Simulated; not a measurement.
## Run report: MoSe$_{2}$, single-point calculation

- system: MoSe$_{2}$ (slab, 6 atoms in the cell)
- method: DFT, PBE, dispersion d3bj, plane waves, PAW, no spin polarisation

The structure derives from an entry of the Crystallography Open Database.

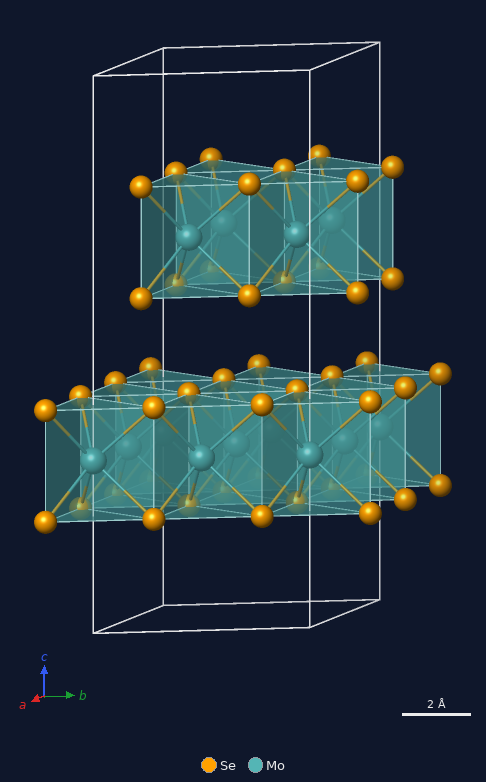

*The input geometry (polyhedral view of the 2 × 2 repeat of the cell, with the vacuum cut short, seen slightly off an axis; polyhedra are completed across the faces of the cell). An atom can appear more than once, as a periodic image.*

Input
```yaml
crystal:
  lattice:
    - [3.2822146958, 0.0, 0.0]
    - [-1.6411073479, 2.8424813072, 0.0]
    - [0.0, 0.0, 46.000609035]
  atoms:
    - { symbol: Se, position: [0.3333333333, 0.6666666667, 0.3944444144] }
    - { symbol: Mo, position: [0.0, 0.0, 0.4308569031] }
    - { symbol: Se, position: [0.3333333333, 0.6666666667, 0.4671948968] }
    - { symbol: Se, position: [0.6666666667, 0.3333333333, 0.5327879178] }
    - { symbol: Mo, position: [0.3333333333, 0.6666666667, 0.5691653233] }
    - { symbol: Se, position: [0.6666666667, 0.3333333333, 0.6055490634] }
  periodic: [true, true, false]
basis:
  ecutwfc: 420
kpoints:
  mp_grid: { grid: [12, 12, 1] }
hamiltonian:
  xc: pbe
  dispersion: d3bj
scf:
  occupations: { method: gaussian, width: 0.15 }
  algorithm: density_mixing
output:
  forces: true
  eigenvalues: true
  stress: true
```

Machine: 4 threads of Intel Xeon (Sapphire Rapids), 192 GiB of memory available, shared host.

Launched with:
```bash
dft run input.yaml --threads 4 --pin off --max-ram 10240MiB --backend cpu --events-out ev --progress --plain --runs-dir out
```

The program's output
```
Engine: dft, x86_64-unknown-linux-gnu
Pseudopotentials: kind: paw
Pseudopotential: Se, paw, valence charge 16, recommended cutoff 420 eV (normal), Se.paw
Pseudopotential: Mo, paw, valence charge 14, recommended cutoff 420 eV (normal), Mo.paw
Functional definition: PBE
  parameter kappa = 0.804
  parameter beta = 0.06672455060314922
  exchange = pbe_x(kappa = kappa, mu = beta*pi^2/3)
  correlation = pbe_c(beta = beta)
Crystal: 6 atoms, lattice volume = 429.169 Å³
Basis set: ecut = 420 eV, 8553 PW (Γ), exchange–correlation on 48×48×640 points (8 copies of the dense FFT grid, shifted against one another)
Bands: 56, of which v1, the nominal top of the filled ones, is band 46 counted from 1 (45 counted from 0)
Symmetry: 6 space group operations
Space group: P3m1 (ITA 156), of the structure as read, at distance tolerance 7.5e-5 Å
k-points: 19 of 144 (time reversal used)
Non-local potential: Se, projectors of the file, l = 0: 2, l = 1: 2, l = 2: 3, l = 3: 1
Non-local potential: Mo, projectors of the file, l = 0: 3, l = 1: 2, l = 2: 2, l = 3: 1
PAW form: soft (Blöchl's): semilocal exchange-correlation on the pseudo side does not see the compensation charge
PAW one-centre angular grid: Se, 590 points (default); XC on 64 Gauss nodes
PAW one-centre angular grid: Mo, 590 points (default); XC on 64 Gauss nodes
Initial density: superposition of atomic densities (neutral atoms: chi_scale 0, normalization atom), corrected by the library's trained network
Initial wavefunctions: pseudopotential atomic-orbital guess
Functional: x = pbe(κ = 0.804, μ = 0.2195149727645171), c = pbe(β = 0.06672455060314922)
SCF iter   1: F=—  HF=-31794.823507 eV  |F-HF|=—  |Δ(HF+E_count)|=         —  Δρ=2.94e-3  dr2=1.48e-1  ethr=1.77e-3  ⟨swp⟩=13.5  Hψ=5884  notcnv=0
preconditioner: auto → Resta (q_TF=auto, 2.111 Å⁻¹)  ε∞=2.6  [insulator: Δε(μ)=1.103 eV  Ē_g=8.430 eV  σ=0.150 eV  W_gap=1.00  n_scr=30 (ndim 8)  ℏωp=10.8 eV  f_vac=0.712  D(μ)=0.00/eV (n_scr^D=0)  ε∞_Penn≈2.6  vacuum switching on, ρ_ref=5.2e-3 e/Å³]
SCF iter   2: F=—  HF=-31794.849421 eV  |F-HF|=—  |Δ(HF+E_count)|=   2.59e-2  Δρ=2.88e-3  dr2=3.21e-1  ethr=1.61e-4  ⟨swp⟩=3.0  Hψ=2243  notcnv=0  defer=38
SCF iter   3: F=—  HF=-31794.824973 eV  |F-HF|=—  |Δ(HF+E_count)|=   2.44e-2  Δρ=1.17e-3  dr2=2.83e-3  ethr=1.61e-4  ⟨swp⟩=2.9  Hψ=1542  notcnv=0  defer=38
SCF iter   4: F=—  HF=-31794.827723 eV  |F-HF|=—  |Δ(HF+E_count)|=   2.75e-3  Δρ=2.82e-4  dr2=1.33e-3  ethr=3.08e-6  ⟨swp⟩=3.9  Hψ=1995  notcnv=0  defer=38
SCF iter   5: F=—  HF=-31794.827640 eV  |F-HF|=—  |Δ(HF+E_count)|=   8.30e-5  Δρ=1.63e-4  dr2=3.44e-4  ethr=1.45e-6  ⟨swp⟩=2.8  Hψ=1547  notcnv=0  defer=38
SCF iter   6: F=—  HF=-31794.827608 eV  |F-HF|=—  |Δ(HF+E_count)|=   3.26e-5  Δρ=5.02e-5  dr2=1.68e-5  ethr=3.73e-7  ⟨swp⟩=2.7  Hψ=1456  notcnv=0  defer=38
SCF iter   7: F=—  HF=-31794.827547 eV  |F-HF|=—  |Δ(HF+E_count)|=   6.04e-5  Δρ=2.84e-5  dr2=3.95e-5  ethr=1.82e-8  ⟨swp⟩=3.5  Hψ=1852  notcnv=0  defer=38
SCF iter   8: F=—  HF=-31794.827545 eV  |F-HF|=—  |Δ(HF+E_count)|=   2.06e-6  Δρ=6.57e-6  dr2=1.14e-6  ethr=1.82e-8  ⟨swp⟩=2.5  Hψ=1234  notcnv=0  defer=38
SCF iter   9: F=-31794.827545 eV  HF=-31794.827545 eV  |F-HF|=7.72e-9  |Δ(HF+E_count)|=   1.04e-7  Δρ=2.29e-6  dr2=4.33e-8  ethr=1.09e-10  ⟨swp⟩=18.8  Hψ=7308  notcnv=0
SCF 1 converged in 9 iterations: F = -31794.827545 eV  dr2 = 4.33e-8
  greatest PAW one-centre occupation: 1.000 electrons in one spin orbital (limit 2), on the Se atom at site 3 (counted from 0), in its partial waves of l = 2
```

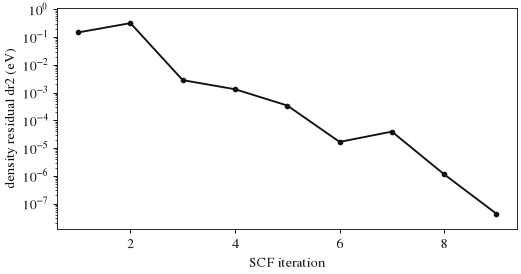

*Convergence of the self-consistent field: density residual dr2 against the SCF iteration.*

The residual falls unevenly and jumps up by a factor of two or more 2 times on the way down.

```
SCF converged after 9 iterations
Free energy (F): -31794.827545 eV
Harris-Foulkes:  -31794.827545 eV  (|F-HF|=7.72e-9)
Internal energy: -31794.827545 eV  (E = F + TS)
E sigma→0 (E₀):  -31794.827545 eV
Fermi energy:    -4.462793 eV
--- Per-component energies (eV) ---
  E_band       = -3223.105541
  E_kinetic    = 1359.762663
  E_local      = -623974.566126  (includes V_loc(G=0)·N_el)
  E_nonlocal   = -2095.831658
  E_hartree    = 310877.120733
  E_xc         = -786.039406
  E_vxc        = -853.792524  (∫ρ·V_xc dr)
  E_paw        = -14048.294024  (= ΣΔE_a)
  E_vpaw       = 587.038521  (= ΣTr[D̂ρ^β])
  E_aug_tail   = -0.002283  (compensation charges beyond the density's cutoff)
  E_ewald      = 296875.483990
  E_disp       = -2.461435  (pairwise vdW)
  E_smearing   = -0.000000  (= −TS)
  E_closure    = 0.000000  (closes the sum)
  Σ components = -31794.827545   (vs F -31794.827545, Δ=0.00e0)
--- Forces (eV/Å), atoms counted from 1 ---
  atom   1  Se     0.00000000     0.00000000     0.00102102
  atom   2  Mo     0.00000000    -0.00000000     0.00200168
  atom   3  Se     0.00000000     0.00000000     0.00261037
  atom   4  Se     0.00000000     0.00000000    -0.00234951
  atom   5  Mo     0.00000000    -0.00000000    -0.00251701
  atom   6  Se     0.00000000     0.00000000    -0.00080954
  max |Σ_I F_I| component: 4.30e-5 eV/Å
--- 2D stress c σ (N/m, compression-positive) ---
       -0.008179       0.000000       0.000000
       -0.000000      -0.008179      -0.000000
        0.000000       0.000000       0.000000
  P = ½ c Tr σ = -0.0082 N/m
--- Band table (eV; the first three rows and the last of 19) ---
  k-point 0: bands = ["-66.1245", "-66.0599", "-52.7285", "-52.7285", "-52.7111", "-52.7111", "-52.6944", "-52.6944", "-52.6807", "-52.6691", "-52.6691", "-52.6662", "-52.6662", "-52.6526", "-52.6404", "-52.6404", "-52.6300", "-52.6300", "-52.6155", "-52.5986", "-52.5986", "-52.5822", "-40.2910", "-40.2258", "-40.0894", "-40.0894", "-40.0255", "-40.0255", "-19.7187", "-19.5106", "-18.7247", "-18.4573", "-11.1656", "-10.4951", "-7.8396", "-7.4279", "-7.4279", "-7.3642", "-7.3642", "-6.6080", "-6.4333", "-6.4333", "-6.3658", "-6.3658", "-5.8054", "-5.0123", "-2.4452", "-2.4452", "-2.3378", "-2.3378", "-2.1876", "-2.1876", "-2.0843", "-2.0843", "-0.5499", "-0.4699"]
  k-point 1: bands = ["-66.1228", "-66.0583", "-52.7285", "-52.7282", "-52.7110", "-52.7108", "-52.6945", "-52.6944", "-52.6805", "-52.6692", "-52.6692", "-52.6661", "-52.6658", "-52.6525", "-52.6404", "-52.6401", "-52.6301", "-52.6300", "-52.6154", "-52.5987", "-52.5987", "-52.5820", "-40.2870", "-40.2218", "-40.1080", "-40.0936", "-40.0440", "-40.0297", "-19.6214", "-19.4144", "-18.6670", "-18.4063", "-11.0485", "-10.3785", "-7.9918", "-7.6807", "-7.6151", "-7.3310", "-7.2664", "-7.0775", "-6.5945", "-6.5245", "-6.3823", "-6.1356", "-5.7994", "-5.1252", "-2.6819", "-2.6230", "-2.5722", "-2.4654", "-2.4130", "-2.2715", "-2.2273", "-2.1486", "-0.3667", "-0.2956"]
  k-point 2: bands = ["-66.1183", "-66.0538", "-52.7285", "-52.7274", "-52.7110", "-52.7099", "-52.6947", "-52.6945", "-52.6801", "-52.6695", "-52.6693", "-52.6661", "-52.6650", "-52.6520", "-52.6404", "-52.6393", "-52.6303", "-52.6301", "-52.6150", "-52.5990", "-52.5988", "-52.5816", "-40.2760", "-40.2107", "-40.1583", "-40.1051", "-40.0943", "-40.0412", "-19.3421", "-19.1392", "-18.5016", "-18.2611", "-10.7341", "-10.0729", "-8.3691", "-8.3081", "-8.2285", "-7.7408", "-7.0656", "-7.0031", "-6.9635", "-6.8998", "-6.5218", "-6.1427", "-5.8863", "-5.5356", "-3.2982", "-3.0765", "-2.9415", "-2.7400", "-2.6295", "-2.5637", "-1.9785", "-1.8266", "0.0330", "0.1034"]
  k-point 18: bands = ["-66.0968", "-66.0323", "-52.7261", "-52.7257", "-52.7086", "-52.7082", "-52.6958", "-52.6951", "-52.6782", "-52.6706", "-52.6699", "-52.6637", "-52.6633", "-52.6501", "-52.6379", "-52.6376", "-52.6314", "-52.6307", "-52.6131", "-52.6000", "-52.5994", "-52.5797", "-40.2943", "-40.2605", "-40.2304", "-40.2230", "-40.1966", "-40.1578", "-17.5372", "-17.4768", "-17.4576", "-17.3891", "-10.4497", "-10.3958", "-9.9685", "-9.8674", "-9.3759", "-9.3579", "-8.8138", "-8.7090", "-8.2814", "-8.2746", "-7.5393", "-7.3918", "-5.3226", "-5.2460", "-3.7645", "-3.7059", "-2.8217", "-2.8196", "-2.1588", "-2.0875", "-0.8408", "-0.8371", "0.8779", "1.5302"]
```

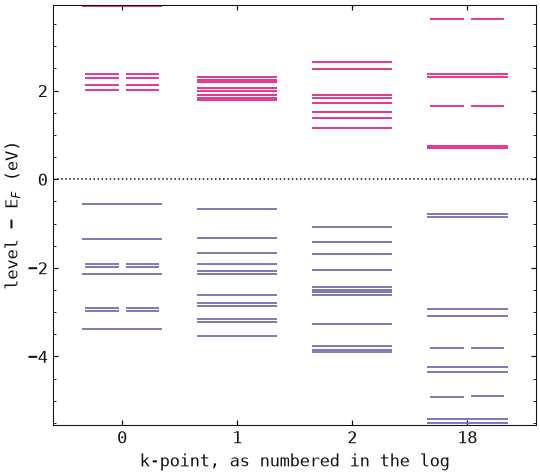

*Kohn–Sham levels near the Fermi level (dotted) at the few k-points that the log prints; levels within 0.02 eV of each other stand side by side.*

Among these points the highest filled and lowest empty levels are 1.25 eV apart; the gap on the full mesh, 1.13 eV, has an edge at a point that isn't printed.

Results in brief

| quantity | value |
| --- | --- |
| outcome | converged |
| electrons treated | 92 |
| free energy | −31794.8275 eV |
| Fermi energy | −4.463 eV |
| gap on the k-point mesh | 1.13 eV |
| largest force (length of the vector) | 0.003 eV/Å |
| wall time | 9.2 s (CPU time 35 s) |
| peak memory | 1.1 GiB |

Remarks

Settings chosen away from the usual ones: scf.algorithm set to density_mixing; scf.occupations.width set to 0.15 (from 0.02).
